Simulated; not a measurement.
# C: a line through a two-coordinate scan

How does the energy of C (P6_3/mmc, No. 194; 4 atoms in the cell) vary with amplitude of mode 4 (531 cm⁻¹), at equal normal strain along x, y and z = −1.67 %?

A COD entry behind a cell of this session may itself be a prediction, so a difference from it is no test against experiment.

Method: DFT LDA, scalar-relativistic, plane waves, PAW.

10 further runs of the same task are left out: 10 set aside as unsound or not needed.

## 1. The starting structure

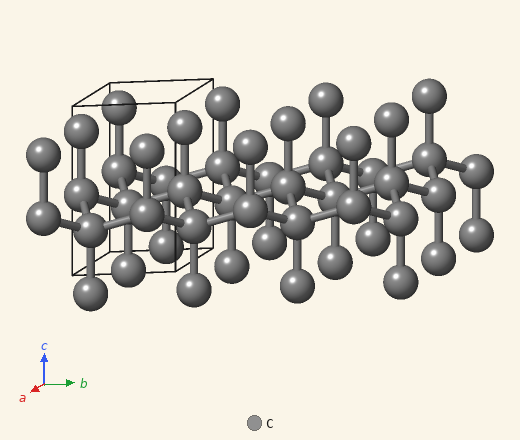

The starting structure, seen slightly off an axis (carbon grey). 3×4×1 cells are drawn.

Structure file:

```
C
1.0
     2.48311    0.00000    0.00000
    -1.24155    2.15043    0.00000
     0.00000    0.00000    4.13591
C
4
Direct
  0.33333 0.66667 0.06283
  0.66667 0.33333 0.56283
  0.33333 0.66667 0.43717
  0.66667 0.33333 0.93717
```

This cell was relaxed beforehand with the same method: volume 5.52 Å³/atom, gap on the mesh 3.03 eV.

## 2. Plan of the line

The energy is mapped over a normal mode and a strain (zone-centre modes of the cell shown) (x along [1 0 0], y along [1 2 0], z along [0 0 1] of the conventional cell).

- amplitude of mode 4 (531 cm⁻¹), largest displacement in the unstrained cell: 11 values from −0.060 to 0.060 Å
- equal normal strain along x, y and z: 7 values from −2.50 to 2.50 %

Nothing else is relaxed (the pattern is fixed in fractional coordinates). Energies count from the relaxed high-symmetry cell. Points are written as (first, second).

The modes come from a phonon run on the reference cell, made beforehand.

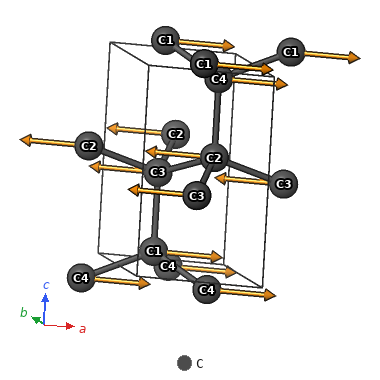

The reference structure; orange arrows give the pattern of the mode.

The patterns, per unit of each coordinate (Å):

| atom | x1 | y1 | z1 |
| --- | --- | --- | --- |
| C1 | 1.000 | 0.000 | 0.000 |
| C2 | -1.000 | 0.000 | 0.000 |
| C3 | -1.000 | 0.000 | 0.000 |
| C4 | 1.000 | 0.000 | 0.000 |

## 3. Grid point (−0.060 Å, −1.67 %)

File input.yaml:

```yaml
crystal:
  lattice:
    - [2.441638543, 0.0, 0.0]
    - [-1.2208192715, 2.1145210051, 0.0]
    - [0.0, 0.0, 4.0668418696]
  atoms:
    - { symbol: C, position: [0.3091700516, 0.6666666667, 0.0628256308] }
    - { symbol: C, position: [0.6908299484, 0.3333333333, 0.5628256308] }
    - { symbol: C, position: [0.3574966151, 0.6666666667, 0.4371743692] }
    - { symbol: C, position: [0.6425033849, 0.3333333333, 0.9371743692] }
basis:
  ecutwfc: 520.0
kpoints:
  mp_grid: { grid: [12, 12, 6] }
hamiltonian:
  xc: lda
  pseudopotentials: { kind: paw, paw: { folder: soft_1 } }
scf:
  occupations: { method: gaussian, width: 0.05 }
output:
  forces: true
  stress: true
  eigenvalues: true
```

Started as:

```
> dft run input.yaml --threads 1 --pin off --max-ram 2048MiB --backend cpu --events-out ev --progress --plain --runs-dir out
```

What it wrote:

```text
Warning: <dir> the record states the generating functional pbe (its physics header spells it `PBE`), which answers neither for hamiltonian.xc's functional nor for the lda family's — results may be inconsistent (PPs are generated against a specific XC)
Warning: RAYON_NUM_THREADS=1 ignored (pool sized by the plan → 1); use --threads N
Engine: dft, aarch64-unknown-linux-gnu
Pseudopotentials: kind: paw
Pseudopotential: C, paw, valence charge 4, recommended cutoff 420 eV (normal), <dir>
Functional definition: SPW92
  exchange = slater_x
  correlation = pw_c
Crystal: 4 atoms, lattice volume = 20.997 Å³
Basis set: ecut = 520 eV, 573 PW (Γ)
Bands: 12, of which v1, the nominal top of the filled ones, is band 8 counted from 1 (7 counted from 0)
Symmetry: 4 space group operations
Space group: C2221 (ITA 20), of the structure as read, at distance tolerance 2.8e-5 Å
k-points: 172 of 864 (time reversal used)
Non-local potential: C, projectors of the file, l = 0: 2, l = 1: 2, l = 2: 1
PAW form: soft (Blöchl's): semilocal exchange-correlation on the pseudo side does not see the compensation charge
PAW frozen core: C, regenerated for the run's functional, and the local potential with it (the file was generated under x = pbe(κ = 0.804, μ = 0.2195149727645171), c = pbe(β = 0.06672455060314922))
PAW one-centre angular grid: C, 110 points (default); XC on 64 Gauss nodes
Initial density: superposition of atomic densities (chi_scale 0.1, normalization cell)
Initial wavefunctions: pseudopotential atomic-orbital guess
Functional: x = slater, c = lda
SCF iter   1: F=—  HF=-973.365843 eV  |F-HF|=—  |Δ(HF+E_count)|=         —  Δρ=1.59e-1  dr2=3.75e0  ethr=3.10e-3  ⟨swp⟩=5.6  Hψ=11715  notcnv=0
preconditioner: auto → none  [insulator: Δε(μ)=4.380 eV  Ē_g=17.939 eV  σ=0.050 eV  W_gap=1.00  n_scr=2 (ndim 8)  ℏωp=32.4 eV  f_vac=0.000  D(μ)=0.00/eV (n_scr^D=0)  ε∞_Penn≈4.3]
SCF iter   2: F=—  HF=-971.892377 eV  |F-HF|=—  |Δ(HF+E_count)|=    1.47e0  Δρ=5.92e-2  dr2=4.63e-1  ethr=3.10e-3  ⟨swp⟩=2.3  Hψ=5500  notcnv=0
SCF iter   3: F=—  HF=-971.716856 eV  |F-HF|=—  |Δ(HF+E_count)|=   1.76e-1  Δρ=5.95e-3  dr2=2.15e-3  ethr=2.90e-3  ⟨swp⟩=2.5  Hψ=4085  notcnv=0
SCF iter   4: F=—  HF=-971.717088 eV  |F-HF|=—  |Δ(HF+E_count)|=   2.32e-4  Δρ=1.27e-4  dr2=7.65e-7  ethr=1.34e-5  ⟨swp⟩=2.1  Hψ=2850  notcnv=0
SCF iter   5: F=—  HF=-971.717094 eV  |F-HF|=—  |Δ(HF+E_count)|=   6.30e-6  Δρ=4.11e-5  dr2=7.53e-8  ethr=6.25e-10  ⟨swp⟩=7.1  Hψ=11461  notcnv=0
SCF iter   6: F=-971.717094 eV  HF=-971.717094 eV  |F-HF|=4.35e-10  |Δ(HF+E_count)|=   5.38e-9  Δρ=4.29e-6  dr2=1.19e-9  ethr=4.70e-10  ⟨swp⟩=2.8  Hψ=6612  notcnv=0
SCF 1 converged in 6 iterations: F = -971.717094 eV  dr2 = 1.19e-9
SCF converged after 6 iterations
Free energy (F): -971.717094 eV
Harris-Foulkes:  -971.717094 eV  (|F-HF|=4.35e-10)
Internal energy: -971.717094 eV  (E = F + TS)
E sigma→0 (E₀):  -971.717094 eV
Fermi energy:    16.233663 eV
--- Per-component energies (eV) ---
  E_band       = 82.346241
  E_kinetic    = 369.831767
  E_local      = -213.498075  (includes V_loc(G=0)·N_el)
  E_nonlocal   = 97.316176
  E_hartree    = 51.007493
  E_xc         = -192.127181
  E_vxc        = -238.065142  (∫ρ·V_xc dr)
  E_paw        = -370.979796  (= ΣΔE_a)
  E_vpaw       = -35.253386  (= ΣTr[D̂ρ^β])
  E_aug_tail   = 0.000002  (compensation charges beyond the density's cutoff)
  E_ewald      = -713.518809
  E_core_change = 0.251330  (= ΣΔE_core)
  E_smearing   = -0.000000  (= −TS)
  E_closure    = 0.000000  (closes the sum)
  Σ components = -971.717094   (vs F -971.717094, Δ=0.00e0)
--- Forces (eV/Å), atoms counted from 1 ---
  atom   1  C      0.75201406     0.01918538     0.07836492
  atom   2  C     -0.75201406    -0.01918538     0.07836492
  atom   3  C     -0.75201406     0.01918538    -0.07836492
  atom   4  C      0.75201406    -0.01918538    -0.07836492
  max |Σ_I F_I| component: 2.22e-16 eV/Å
--- Stress (GPa, compression-positive) ---
       24.969029       0.000000       0.000000
        0.000000      26.272334       0.000000
        0.000000       0.000000      25.794569
  P = ⅓ Tr σ = 25.6786 GPa (256.786 kbar)
--- Band table (eV; the first three rows and the last of 172) ---
  k-point 0: bands = ["-7.8847", "-1.8089", "0.2536", "11.5650", "11.5905", "14.3627", "14.7385", "14.8211", "19.9631", "19.9865", "20.3068", "24.2339"]
  k-point 1: bands = ["-7.6874", "-3.1209", "1.8996", "11.7208", "11.7380", "13.0887", "14.4147", "14.4812", "20.3297", "20.3402", "21.0511", "24.1316"]
  k-point 2: bands = ["-7.0972", "-4.7753", "4.5374", "10.4215", "12.1732", "12.1911", "13.6752", "13.7111", "21.1996", "21.2180", "22.2300", "23.4559"]
  k-point 171: bands = ["-1.4604", "-1.4604", "3.7812", "3.7812", "6.1594", "6.1594", "9.9403", "9.9403", "22.3663", "22.3663", "25.1027", "25.1027"]
```

It took 6.2 s on 1 thread of Arm Neoverse V1, shared host; peak memory 0.32 GiB.

Energy on the map's scale: 173 meV.

## 4. The run at (−0.048 Å, −1.67 %)

File input.yaml:

```yaml
crystal:
  lattice:
    - [2.441638543, 0.0, 0.0]
    - [-1.2208192715, 2.1145210051, 0.0]
    - [0.0, 0.0, 4.0668418696]
  atoms:
    - { symbol: C, position: [0.3140027079, 0.6666666667, 0.0628256308] }
    - { symbol: C, position: [0.6859972921, 0.3333333333, 0.5628256308] }
    - { symbol: C, position: [0.3526639587, 0.6666666667, 0.4371743692] }
    - { symbol: C, position: [0.6473360413, 0.3333333333, 0.9371743692] }
basis:
  ecutwfc: 520.0
kpoints:
  mp_grid: { grid: [12, 12, 6] }
hamiltonian:
  xc: lda
  pseudopotentials: { kind: paw, paw: { folder: soft_1 } }
scf:
  occupations: { method: gaussian, width: 0.05 }
output:
  forces: true
  stress: true
  eigenvalues: true
  write_density: true
  write_potential: true
  elf: true
  volumetric_format: npy
```

Started as:

```
> dft run input.yaml --threads 1 --pin off --max-ram 2048MiB --backend cpu --events-out ev --progress --plain --runs-dir out
```

What it wrote:

```text
Warning: <dir> the record states the generating functional pbe (its physics header spells it `PBE`), which answers neither for hamiltonian.xc's functional nor for the lda family's — results may be inconsistent (PPs are generated against a specific XC)
Warning: RAYON_NUM_THREADS=1 ignored (pool sized by the plan → 1); use --threads N
[... 6 set-up lines as earlier in the session ...]
Crystal: 4 atoms, lattice volume = 20.997 Å³
Basis set: ecut = 520 eV, 573 PW (Γ)
Bands: 12, of which v1, the nominal top of the filled ones, is band 8 counted from 1 (7 counted from 0)
[... 2 set-up lines as earlier in the session ...]
k-points: 172 of 864 (time reversal used)
[... 7 set-up lines as earlier in the session ...]
SCF iter   1: F=—  HF=-973.403399 eV  |F-HF|=—  |Δ(HF+E_count)|=         —  Δρ=1.59e-1  dr2=3.76e0  ethr=3.10e-3  ⟨swp⟩=5.5  Hψ=11650  notcnv=0
preconditioner: auto → none  [insulator: Δε(μ)=4.395 eV  Ē_g=17.954 eV  σ=0.050 eV  W_gap=1.00  n_scr=2 (ndim 8)  ℏωp=32.4 eV  f_vac=0.000  D(μ)=0.00/eV (n_scr^D=0)  ε∞_Penn≈4.3]
SCF iter   2: F=—  HF=-971.924962 eV  |F-HF|=—  |Δ(HF+E_count)|=    1.48e0  Δρ=5.93e-2  dr2=4.65e-1  ethr=3.10e-3  ⟨swp⟩=2.3  Hψ=5496  notcnv=0
SCF iter   3: F=—  HF=-971.748774 eV  |F-HF|=—  |Δ(HF+E_count)|=   1.76e-1  Δρ=5.94e-3  dr2=2.14e-3  ethr=2.90e-3  ⟨swp⟩=2.5  Hψ=4086  notcnv=0
SCF iter   4: F=—  HF=-971.748993 eV  |F-HF|=—  |Δ(HF+E_count)|=   2.19e-4  Δρ=1.25e-4  dr2=7.33e-7  ethr=1.34e-5  ⟨swp⟩=2.1  Hψ=2887  notcnv=0
SCF iter   5: F=—  HF=-971.748996 eV  |F-HF|=—  |Δ(HF+E_count)|=   3.73e-6  Δρ=3.70e-5  dr2=6.16e-8  ethr=6.25e-10  ⟨swp⟩=11.1  Hψ=16634  notcnv=0
SCF iter   6: F=-971.748996 eV  HF=-971.748996 eV  |F-HF|=2.12e-10  |Δ(HF+E_count)|=   8.11e-9  Δρ=2.99e-6  dr2=6.25e-10  ethr=3.85e-10  ⟨swp⟩=6.1  Hψ=10825  notcnv=0
SCF 1 converged in 6 iterations: F = -971.748996 eV  dr2 = 6.25e-10
SCF converged after 6 iterations
Free energy (F): -971.748996 eV
Harris-Foulkes:  -971.748996 eV  (|F-HF|=2.12e-10)
Internal energy: -971.748996 eV  (E = F + TS)
E sigma→0 (E₀):  -971.748996 eV
Fermi energy:    16.252054 eV
--- Per-component energies (eV) ---
  E_band       = 82.281455
  E_kinetic    = 369.899594
  E_local      = -213.792124  (includes V_loc(G=0)·N_el)
  E_nonlocal   = 97.315139
  E_hartree    = 51.103911
  E_xc         = -192.140871
  E_vxc        = -238.082907  (∫ρ·V_xc dr)
  E_paw        = -370.991014  (= ΣΔE_a)
  E_vpaw       = -35.265941  (= ΣTr[D̂ρ^β])
  E_aug_tail   = 0.000002  (compensation charges beyond the density's cutoff)
  E_ewald      = -713.394964
  E_core_change = 0.251330  (= ΣΔE_core)
  E_smearing   = -0.000000  (= −TS)
  E_closure    = 0.000000  (closes the sum)
  Σ components = -971.748996   (vs F -971.748996, Δ=0.00e0)
--- Forces (eV/Å), atoms counted from 1 ---
  atom   1  C      0.60000774     0.01232347     0.07439076
  atom   2  C     -0.60000774    -0.01232347     0.07439076
  atom   3  C     -0.60000774     0.01232347    -0.07439076
  atom   4  C      0.60000774    -0.01232347    -0.07439076
  max |Σ_I F_I| component: 6.94e-18 eV/Å
--- Stress (GPa, compression-positive) ---
       25.262268       0.000000       0.000000
        0.000000      26.096034       0.000000
        0.000000       0.000000      25.950496
  P = ⅓ Tr σ = 25.7696 GPa (257.696 kbar)
--- Band table (eV; the first three rows and the last of 172) ---
  k-point 0: bands = ["-7.8858", "-1.8077", "0.2449", "11.5570", "11.5733", "14.3401", "14.7805", "14.8340", "19.9478", "19.9626", "20.3172", "24.1914"]
  k-point 1: bands = ["-7.6885", "-3.1220", "1.8931", "11.7133", "11.7243", "13.0700", "14.4472", "14.4902", "20.3192", "20.3254", "21.0543", "24.0904"]
  k-point 2: bands = ["-7.0984", "-4.7767", "4.5306", "10.4126", "12.1674", "12.1789", "13.6903", "13.7134", "21.2033", "21.2156", "22.2293", "23.4719"]
  k-point 171: bands = ["-1.4624", "-1.4624", "3.7819", "3.7819", "6.1611", "6.1611", "9.9166", "9.9166", "22.4191", "22.4191", "25.0992", "25.0992"]
```

Wall time 8.7 s (1 thread of Arm Neoverse V1, shared host); peak memory 0.32 GiB.

The maps below are laid out on this run's own conventional cell (a, b, c = 2.442, 4.229, 4.067 Å).

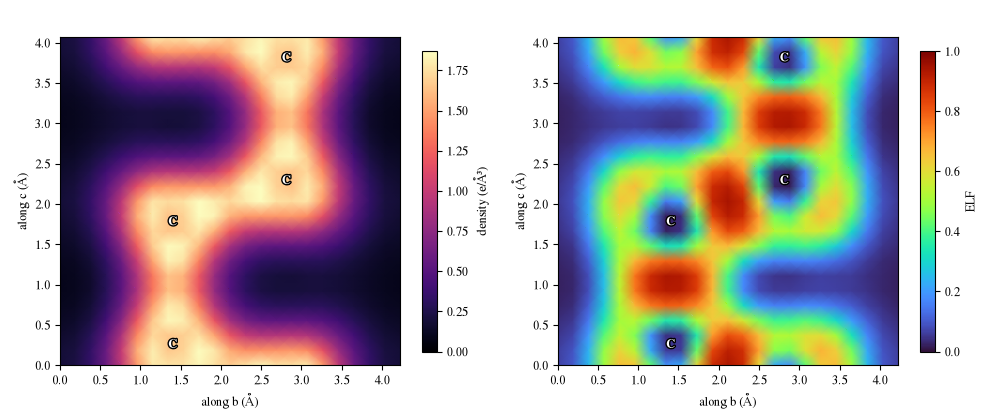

Density (left) and ELF (right) in a lattice plane of the grid's cell (edges 4.23 and 4.07 Å, at 0.019 of the third edge), which holds C. Only atoms in the plane are labelled. Both are smooth fields of the valence electrons: close to the nuclei they are not physical.

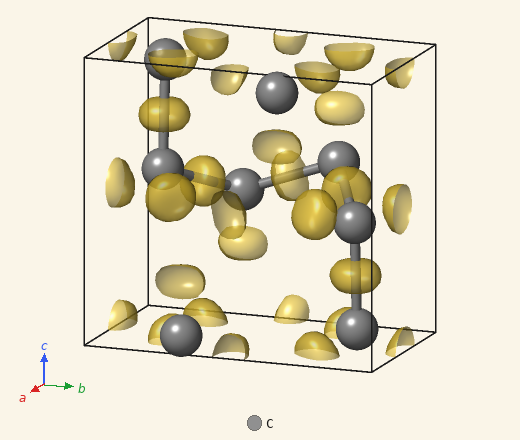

Surface of ELF = 0.85, drawn in one cell.

Outside the cores ELF peaks at 0.94 on the C–C line, 0.8 Å from C.

On the map this point reads 141 meV.

## 5. Changing settings: symmetry.detect false, occupations.method tetrahedron, dr2_threshold 1.0e-11, ecutwfc left out, width left out

Edit input.yaml of step 4 so:

```diff
@@ -10,4 +10,3 @@
     - { symbol: C, position: [0.6473360413, 0.3333333333, 0.9371743692] }
-basis:
-  ecutwfc: 520.0
+  symmetry: { detect: false }
 kpoints:
@@ -18,10 +17,7 @@
 scf:
-  occupations: { method: gaussian, width: 0.05 }
+  occupations: { method: tetrahedron }
+  convergence: { dr2_threshold: 1.0e-11 }
 output:
   forces: true
+  eigenvalues: true
   stress: true
-  eigenvalues: true
-  write_density: true
-  write_potential: true
-  elf: true
-  volumetric_format: npy
```

Started as:

```
> dft run input.yaml --threads 1 --pin off --max-ram 2048MiB --backend cpu --events-out ev --progress --plain --runs-dir out
```

What it wrote:

```text
Warning: output.forces, output.stress, relax.cell or npt_langevin: where a Kohn–Sham band that disperses or a degenerate level is filled in part under the method tetrahedron, the forces or the stress that this run publishes need not agree with its energy (scf.occupations.method in the input reference, under Limitations); prefer a smearing scheme for the forces or the stress
Warning: <dir> the record states the generating functional pbe (its physics header spells it `PBE`), which answers neither for hamiltonian.xc's functional nor for the lda family's — results may be inconsistent (PPs are generated against a specific XC)
Warning: RAYON_NUM_THREADS=1 ignored (pool sized by the plan → 1); use --threads N
[... 6 set-up lines as earlier in the session ...]
Crystal: 4 atoms, lattice volume = 20.997 Å³
Basis set: ecut = 420 eV, 391 PW (Γ)
Bands: 12, of which v1, the nominal top of the filled ones, is band 8 counted from 1 (7 counted from 0)
Symmetry: 1 space group operations
k-points: 436 of 864 (time reversal used)
[... 7 set-up lines as earlier in the session ...]
SCF iter   1: F=—  HF=-973.393932 eV  |F-HF|=—  |Δ(HF+E_count)|=         —  Δρ=1.59e-1  dr2=3.76e0  ethr=3.10e-3  ⟨swp⟩=5.5  Hψ=28841  notcnv=0
preconditioner: auto → none  [insulator: Δε(μ)=4.393 eV  Ē_g=17.954 eV  n_scr=2 (ndim 8)  ℏωp=32.4 eV  f_vac=0.000  ε∞_Penn≈4.3]
SCF iter   2: F=—  HF=-971.915929 eV  |F-HF|=—  |Δ(HF+E_count)|=    1.48e0  Δρ=5.93e-2  dr2=4.65e-1  ethr=3.10e-3  ⟨swp⟩=2.2  Hψ=13918  notcnv=0
SCF iter   3: F=—  HF=-971.739589 eV  |F-HF|=—  |Δ(HF+E_count)|=   1.76e-1  Δρ=5.94e-3  dr2=2.14e-3  ethr=2.90e-3  ⟨swp⟩=2.5  Hψ=10333  notcnv=0
SCF iter   4: F=—  HF=-971.739787 eV  |F-HF|=—  |Δ(HF+E_count)|=   1.98e-4  Δρ=1.19e-4  dr2=7.51e-7  ethr=1.34e-5  ⟨swp⟩=2.6  Hψ=9034  notcnv=0
SCF iter   5: F=—  HF=-971.739791 eV  |F-HF|=—  |Δ(HF+E_count)|=   4.16e-6  Δρ=4.22e-5  dr2=1.93e-7  ethr=4.70e-9  ⟨swp⟩=2.7  Hψ=11116  notcnv=0  defer=3
SCF iter   6: F=—  HF=-971.739792 eV  |F-HF|=—  |Δ(HF+E_count)|=   1.14e-7  Δρ=3.87e-5  dr2=5.05e-7  ethr=1.20e-9  ⟨swp⟩=3.0  Hψ=12140  notcnv=0  defer=1  recentre
SCF iter   7: F=—  HF=-971.739791 eV  |F-HF|=—  |Δ(HF+E_count)|=   1.47e-7  Δρ=2.78e-6  dr2=9.99e-10  ethr=1.20e-9  ⟨swp⟩=2.5  Hψ=10340  notcnv=0  defer=1
SCF iter   8: F=—  HF=-971.739791 eV  |F-HF|=—  |Δ(HF+E_count)|=  5.57e-11  Δρ=7.14e-7  dr2=5.78e-11  ethr=6.24e-12  ⟨swp⟩=2.3  Hψ=10469  notcnv=0  defer=2
SCF iter   9: F=-971.739791 eV  HF=-971.739791 eV  |F-HF|=1.36e-12  |Δ(HF+E_count)|=  1.57e-11  Δρ=3.63e-7  dr2=6.09e-12  ethr=1.00e-12  ⟨swp⟩=5.8  Hψ=21202  notcnv=0
SCF 1 converged in 9 iterations: F = -971.739791 eV  dr2 = 6.09e-12
SCF converged after 9 iterations
Stability not checked: this state was not tested for a lower state beside it, because cold or Methfessel-Paxton smearing, or corrected tetrahedra, fill the levels in a way that the test cannot read (fill_not_monotonic; see scf.lower_state_search)
Free energy (F): -971.739791 eV
Harris-Foulkes:  -971.739791 eV  (|F-HF|=1.36e-12)
Internal energy: -971.739791 eV  (E = F + TS)
E sigma→0 (E₀):  -971.739791 eV
Fermi energy:    14.835240 eV
--- Per-component energies (eV) ---
  E_band       = 82.278424
  E_kinetic    = 370.048635
  E_local      = -213.776288  (includes V_loc(G=0)·N_el)
  E_nonlocal   = 97.149466
  E_hartree    = 51.100884
  E_xc         = -192.179981
  E_vxc        = -238.135112  (∫ρ·V_xc dr)
  E_paw        = -370.938950  (= ΣΔE_a)
  E_vpaw       = -35.210123  (= ΣTr[D̂ρ^β])
  E_aug_tail   = 0.000076  (compensation charges beyond the density's cutoff)
  E_ewald      = -713.394964
  E_core_change = 0.251330  (= ΣΔE_core)
  E_smearing   = -0.000000  (= −TS)
  E_closure    = -0.000000  (closes the sum)
  Σ components = -971.739791   (vs F -971.739791, Δ=0.00e0)
--- Forces (eV/Å), atoms counted from 1 ---
  atom   1  C      0.59993222     0.01233423     0.07520428
  atom   2  C     -0.59993219    -0.01233422     0.07520421
  atom   3  C     -0.59993209     0.01233426    -0.07520427
  atom   4  C      0.59993205    -0.01233425    -0.07520424
  max |Σ_I F_I| component: 3.20e-8 eV/Å
--- Stress (GPa, compression-positive) ---
       25.223331       0.000005      -0.000000
        0.000005      26.055823      -0.000000
       -0.000000      -0.000000      25.928839
  P = ⅓ Tr σ = 25.7360 GPa (257.360 kbar)
--- Band table (eV; the first three rows and the last of 436) ---
  k-point 0: bands = ["-7.8861", "-1.8083", "0.2445", "11.5572", "11.5735", "14.3407", "14.7817", "14.8352", "19.9481", "19.9627", "20.3179", "24.1906"]
  k-point 1: bands = ["-7.6889", "-3.1225", "1.8927", "11.7135", "11.7245", "13.0703", "14.4481", "14.4912", "20.3194", "20.3256", "21.0541", "24.0899"]
  k-point 2: bands = ["-7.0987", "-4.7772", "4.5302", "10.4130", "12.1676", "12.1793", "13.6914", "13.7146", "21.2036", "21.2160", "22.2291", "23.4717"]
  k-point 435: bands = ["-0.5992", "-0.5992", "1.1082", "1.1082", "9.3215", "9.3215", "9.7808", "9.7808", "20.8646", "20.8646", "21.7663", "21.7663"]
```

Wall time 15 s (1 thread of Arm Neoverse V1, shared host); peak memory 0.38 GiB.

| run | ending | energy change | pressure (GPa) | gap (eV) | force (eV/Å) | cycles | time |
| --- | --- | --- | --- | --- | --- | --- | --- |
| step 4 | converged | 0 | 25.8 | 2.84 | 0.60 | 6 | 8.7 s |
| variant | converged | +2.3 meV/atom (σ→0) | 25.7 | 2.84 | 0.60 | 9 | 15 s |

Changing the use of symmetry, smearing, convergence setting and cutoff moves the energy by +2.3 meV/atom (σ→0 values). More than one kind of setting changed, and this run alone doesn't tell their shares apart.

[end of part 1 of 2]
